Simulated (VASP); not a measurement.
# Vibrational modes of SnSe₂

SnSe₂ (space group P3̄m1, No. 164), with a = 3.797 Å and c = 5.757 Å. The arrows show how the atoms move in three of the vibrations at the zone centre; half a period later all arrows turn round. Modes computed with PBEsol+D3(BJ) in VASP (6 × 6 × 4 k-points), at the computed lattice constants.

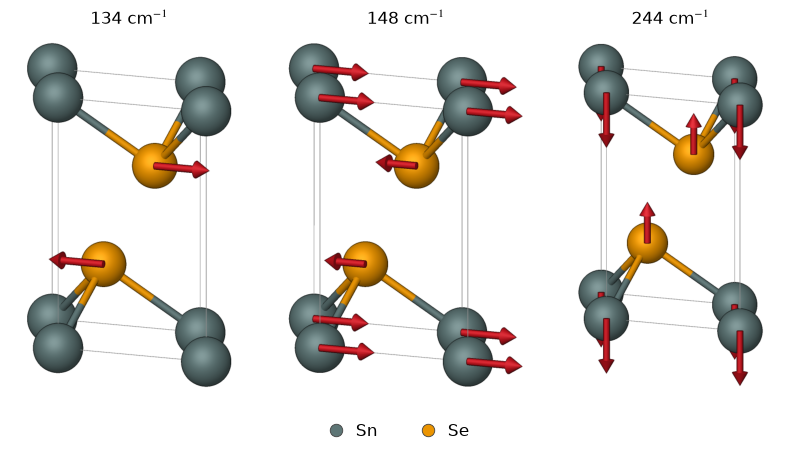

The mode at 134 cm⁻¹ is twofold, so the motion can also point elsewhere; in it the Sn atom stays at rest and the Se atoms move. The mode at 148 cm⁻¹ is twofold, so the motion can also point elsewhere; in it Sn has 57 % of the kinetic energy. The mode at 244 cm⁻¹: Sn has 57 % of the kinetic energy.

Measured cost: 1.7 min on 2 MPI ranks of Intel Xeon 6975P-C (Granite Rapids), shared host (VASP, finite displacements, PBEsol+D3(BJ), SnSe2, 3 atoms, k-mesh 6×6×4, cutoff 450 eV).
